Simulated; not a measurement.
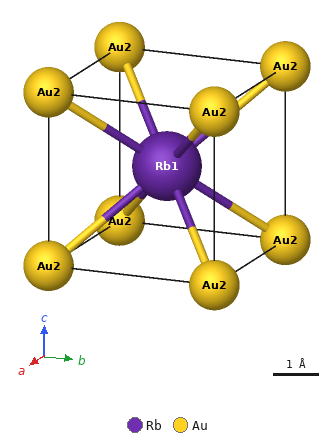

Fig. 1: The input geometry of run 1 (ball-and-stick view of the cell of the calculation, seen slightly off an axis; atoms are numbered from 1 in the order of the input). Near neighbours in the crystal (not all of them lie inside the picture): Rb has 8 Au at 3.55 Å; Au has 8 Rb at 3.55 Å.

## What a change does: single-point calculation on RbAu

System: RbAu (Pm-3m, 2 atoms in the cell).
Method of run 1: DFT, r2SCAN, PAW with the program's default frozen-core files, scalar-relativistic; levels at fixed fractional wave vectors of a strained or displaced cell, no spin polarisation.

The structure derives from an entry of the Crystallography Open Database. Text and figures count atoms from 1; the logs count them from 0 in places.

**Input file, run 1**
```yaml
crystal:
  lattice:
    - [4.098, 0.0, 0.0]
    - [0.0, 4.098, 0.0]
    - [0.0, 0.0, 4.098]
  atoms:
    - { symbol: Rb, position: [0.5, 0.5, 0.5] }
    - { symbol: Au, position: [0.0, 0.0, 0.0] }
kpoints:
  mp_grid: { grid: [6, 6, 6] }
scf:
  occupations: { method: fixed }
  convergence: { dr2_threshold: 1.0e-10 }
hamiltonian:
  xc: r2scan
  pseudopotentials: { kind: paw }
output:
  forces: true
  stress: true
  eigenstates:
    kpoints:
      - [0.0, 0.0, 0.0]
      - [0.0, 0.0, 0.5]
      - [0.0, 0.5, 0.0]
      - [0.5, 0.0, 0.0]
      - [0.5, 0.5, 0.5]
      - [-0.5, -0.5, 0.0]
      - [-0.5, 0.0, -0.5]
      - [0.0, -0.5, -0.5]
  eigenvalues: true
```

Command:
```bash
dft run input.yaml --threads 1 --pin off --max-ram 3072MiB --backend cpu --events-out ev --progress --plain --runs-dir out
```

Hardware: 1 thread of Arm Neoverse V2, 24 GiB of memory available, shared host.

**Output, shortened to warnings, some set-up lines, iterations and results (run 1)**
```
Basis set: ecut = 500 eV, 1743 PW (Γ), exchange–correlation on 120×120×120 points (64 copies of the dense FFT grid, shifted against one another)
Symmetry: 48 space group operations
k-points: 20 of 216
Initial density: superposition of atomic densities (neutral atoms: chi_scale 0, normalization atom), corrected by the library's trained network
[...]
SCF iter   1: F=—  HF=-16442.103775 eV  |F-HF|=—  |Δ(HF+E_count)|=         —  Δρ=8.23e-3  dr2=7.01e-2  dr2_τ=2.43e-2  ethr=1.77e-3  ⟨swp⟩=5.0  Hψ=1562  notcnv=0  defer=37
SCF iter   2: F=—  HF=-16442.106399 eV  |F-HF|=—  |Δ(HF+E_count)|=   2.62e-3  Δρ=2.68e-3  dr2=4.74e-3  dr2_τ=2.16e-3  ethr=2.50e-4  ⟨swp⟩=2.1  Hψ=678  notcnv=0  defer=38
SCF iter   3: F=—  HF=-16442.106335 eV  |F-HF|=—  |Δ(HF+E_count)|=   6.38e-5  Δρ=1.30e-3  dr2=1.01e-3  dr2_τ=8.74e-5  ethr=1.69e-5  ⟨swp⟩=2.5  Hψ=519  notcnv=0  defer=38
SCF iter   4: F=—  HF=-16442.106344 eV  |F-HF|=—  |Δ(HF+E_count)|=   9.32e-6  Δρ=2.34e-4  dr2=3.99e-5  dr2_τ=2.10e-6  ethr=3.62e-6  ⟨swp⟩=2.0  Hψ=683  notcnv=0  defer=39
SCF iter   5: F=—  HF=-16442.106358 eV  |F-HF|=—  |Δ(HF+E_count)|=   1.40e-5  Δρ=5.34e-5  dr2=2.00e-6  dr2_τ=1.71e-7  ethr=1.43e-7  ⟨swp⟩=3.0  Hψ=668  notcnv=0  defer=36
SCF iter   6: F=—  HF=-16442.106366 eV  |F-HF|=—  |Δ(HF+E_count)|=   7.87e-6  Δρ=9.90e-6  dr2=9.02e-8  dr2_τ=1.08e-8  ethr=7.13e-9  ⟨swp⟩=2.2  Hψ=539  notcnv=0  defer=10
SCF iter   7: F=—  HF=-16442.106366 eV  |F-HF|=—  |Δ(HF+E_count)|=   4.57e-8  Δρ=1.87e-6  dr2=2.01e-9  dr2_τ=2.82e-10  ethr=3.22e-10  ⟨swp⟩=2.8  Hψ=607  notcnv=0  defer=10
SCF iter   8: F=-16442.106366 eV  HF=-16442.106366 eV  |F-HF|=6.55e-11  |Δ(HF+E_count)|=   2.78e-9  Δρ=3.31e-7  dr2=5.82e-11  dr2_τ=1.10e-11  ethr=1.00e-12  ⟨swp⟩=7.0  …
SCF 1 converged in 8 iterations: F = -16442.106366 eV  dr2 = 5.82e-11
NSCF: frozen V_eff on 8 k-points
SCF converged after 8 iterations
Free energy (F): -16442.106366 eV
Harris-Foulkes:  -16442.106366 eV  (|F-HF|=6.55e-11)
Internal energy: -16442.106366 eV  (E = F + TS)
E sigma→0 (E₀):  -16442.106366 eV
Fermi energy:    7.110947 eV
--- Per-component energies (eV) ---
  E_band       = -512.869513
  E_kinetic    = 802.523630
  E_local      = -3474.109270  (includes V_loc(G=0)·N_el)
  E_nonlocal   = 246.523074
  E_hartree    = 1378.293953
  E_xc         = -343.231968
  E_vxc        = -459.728328  (∫ρ·V_xc dr)
  E_paw        = -12366.612036  (= ΣΔE_a)
  E_vpaw       = -415.048719  (= ΣTr[D̂ρ^β])
  E_aug_tail   = 0.000737  (compensation charges beyond the density's cutoff)
  E_vtau       = 30.381164  (kinetic-family band-sum trace: ∫τ·v_τ [+ j·A + Jᵃ·Aᵃ] dr)
  E_ewald      = -2685.171234
  E_core_change = -0.323251  (= ΣΔE_core)
  E_smearing   = -0.000000  (= −TS)
  E_closure    = 0.000000  (closes the sum)
  Σ components = -16442.106366   (vs F -16442.106366, Δ=0.00e0)
--- Forces (eV/Å), atoms counted from 1 ---
  atom   1  Rb     0.00000000     0.00000000     0.00000000
  atom   2  Au    -0.00000000     0.00000000    -0.00000000
  max |Σ_I F_I| component: 1.81e-29 eV/Å
--- Stress (GPa, compression-positive) ---
        0.016786      -0.000000       0.000000
       -0.000000       0.016786       0.000000
        0.000000       0.000000       0.016786
  P = ⅓ Tr σ = 0.0168 GPa (0.168 kbar)
```

For run 2 the input was changed thus:
```diff
-    - [4.098, 0.0, 0.0]
-    - [0.0, 4.098, 0.0]
-    - [0.0, 0.0, 4.098]
+    - [4.13898, 0.0, 0.0]
+    - [0.0, 4.13898, 0.0]
+    - [0.0, 0.0, 4.073412]
```

What does this change do to the results?

With the same functional and potentials, run 2 lies 0.6 meV per atom higher. The pressure goes from 0.02 to −0.20 GPa. The volume per atom goes from 34.41 to 34.89 Å³. The number of SCF iterations is the same. The irreducible k-points go from 20 to 40. The plane waves at Γ go from 1743 to 1775. On the same kind of shared host run 2 took about 1.5 times as long.

**Output, shortened to warnings, some set-up lines, iterations and results (run 2)**
```
Basis set: ecut = 500 eV, 1775 PW (Γ), exchange–correlation on 128×128×120 points (64 copies of the dense FFT grid, shifted against one another)
Symmetry: 16 space group operations
k-points: 40 of 216
Initial density: superposition of atomic densities (neutral atoms: chi_scale 0, normalization atom), corrected by the library's trained network
[...]
SCF iter   1: F=—  HF=-16442.102494 eV  |F-HF|=—  |Δ(HF+E_count)|=         —  Δρ=8.15e-3  dr2=6.92e-2  dr2_τ=2.39e-2  ethr=1.77e-3  ⟨swp⟩=4.9  Hψ=3114  notcnv=0  defer=73
SCF iter   2: F=—  HF=-16442.105245 eV  |F-HF|=—  |Δ(HF+E_count)|=   2.75e-3  Δρ=2.65e-3  dr2=4.57e-3  dr2_τ=2.16e-3  ethr=2.47e-4  ⟨swp⟩=2.1  Hψ=1345  notcnv=0  defer=79
SCF iter   3: F=—  HF=-16442.105224 eV  |F-HF|=—  |Δ(HF+E_count)|=   2.11e-5  Δρ=1.28e-3  dr2=9.80e-4  dr2_τ=8.65e-5  ethr=1.63e-5  ⟨swp⟩=2.5  Hψ=1039  notcnv=0  defer=80
SCF iter   4: F=—  HF=-16442.105238 eV  |F-HF|=—  |Δ(HF+E_count)|=   1.39e-5  Δρ=2.26e-4  dr2=3.84e-5  dr2_τ=2.04e-6  ethr=3.50e-6  ⟨swp⟩=2.0  Hψ=1362  notcnv=0  defer=80
SCF iter   5: F=—  HF=-16442.105250 eV  |F-HF|=—  |Δ(HF+E_count)|=   1.16e-5  Δρ=5.18e-5  dr2=1.96e-6  dr2_τ=1.61e-7  ethr=1.37e-7  ⟨swp⟩=3.0  Hψ=1326  notcnv=0  defer=71
SCF iter   6: F=—  HF=-16442.105242 eV  |F-HF|=—  |Δ(HF+E_count)|=   7.73e-6  Δρ=9.73e-6  dr2=8.95e-8  dr2_τ=1.02e-8  ethr=7.01e-9  ⟨swp⟩=2.0  Hψ=1080  notcnv=0  defer=14
SCF iter   7: F=—  HF=-16442.105242 eV  |F-HF|=—  |Δ(HF+E_count)|=   4.41e-8  Δρ=1.81e-6  dr2=1.85e-9  dr2_τ=2.91e-10  ethr=3.20e-10  ⟨swp⟩=2.8  Hψ=1197  notcnv=0  defer=14
SCF iter   8: F=-16442.105242 eV  HF=-16442.105242 eV  |F-HF|=7.28e-11  |Δ(HF+E_count)|=   2.48e-9  Δρ=3.16e-7  dr2=5.48e-11  dr2_τ=9.67e-12  ethr=1.00e-12  ⟨swp⟩=7.2  …
SCF 1 converged in 8 iterations: F = -16442.105242 eV  dr2 = 5.48e-11
NSCF: frozen V_eff on 8 k-points
SCF converged after 8 iterations
Free energy (F): -16442.105242 eV
Harris-Foulkes:  -16442.105242 eV  (|F-HF|=7.28e-11)
Internal energy: -16442.105242 eV  (E = F + TS)
E sigma→0 (E₀):  -16442.105242 eV
Fermi energy:    6.939620 eV
--- Per-component energies (eV) ---
  E_band       = -516.740767
  E_kinetic    = 802.358034
  E_local      = -3495.036944  (includes V_loc(G=0)·N_el)
  E_nonlocal   = 246.529924
  E_hartree    = 1386.839435
  E_xc         = -343.138093
  E_vxc        = -459.628536  (∫ρ·V_xc dr)
  E_paw        = -12366.614634  (= ΣΔE_a)
  E_vpaw       = -415.048657  (= ΣTr[D̂ρ^β])
  E_aug_tail   = 0.000757  (compensation charges beyond the density's cutoff)
  E_vtau       = 30.405531  (kinetic-family band-sum trace: ∫τ·v_τ [+ j·A + Jᵃ·Aᵃ] dr)
  E_ewald      = -2672.720470
  E_core_change = -0.323251  (= ΣΔE_core)
  E_smearing   = -0.000000  (= −TS)
  E_closure    = 0.000000  (closes the sum)
  Σ components = -16442.105242   (vs F -16442.105242, Δ=0.00e0)
--- Forces (eV/Å), atoms counted from 1 ---
  atom   1  Rb     0.00000000    -0.00000000    -0.00000000
  atom   2  Au     0.00000000     0.00000000     0.00000000
  max |Σ_I F_I| component: 1.60e-29 eV/Å
--- Stress (GPa, compression-positive) ---
       -0.280296      -0.000000      -0.000000
       -0.000000      -0.280296      -0.000000
       -0.000000      -0.000000      -0.042556
  P = ⅓ Tr σ = -0.2010 GPa (-2.010 kbar)
```

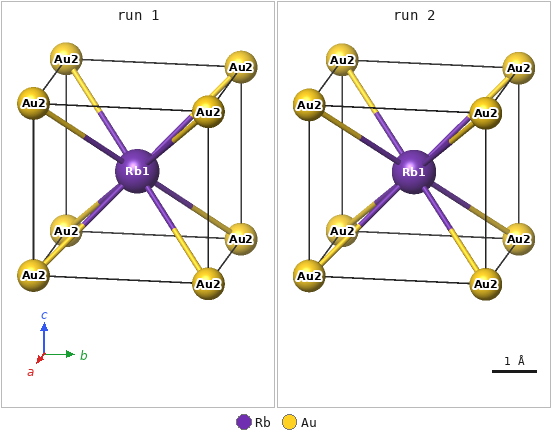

Fig. 2: The two input geometries at one scale (ball-and-stick view of the cell of the calculation, seen slightly off an axis). No atom moves by more than 0.005 Å relative to the cell. Cell: a = b 4.098 → 4.139 Å (+1.0 %), c 4.098 → 4.073 Å (−0.6 %). Volume +1.4 %. Among the contacts that change: Rb1–Rb1 4.098 → 4.139 Å, Rb1–Au2 3.549 → 3.566 Å.

**The two runs side by side**

| quantity | run 1 | run 2 |
| --- | --- | --- |
| outcome | converged | converged |
| free energy per atom (eV) | −8221.0532 | −8221.0526 |
| gap on the mesh (eV) | 0.53 | 0.55 |
| pressure (GPa) | 0.02 | −0.20 |
| volume per atom (Å³) | 34.41 | 34.89 |
| largest force (eV/Å) | 0.000 | 0.000 |
| SCF iterations | 8 | 8 |
| irreducible k-points | 20 | 40 |
| plane waves at Γ | 1743 | 1775 |
| wall time (shared host) | 6.7 s | 10 s |

For both runs: Spin–orbit coupling is left out, which matters for Au.
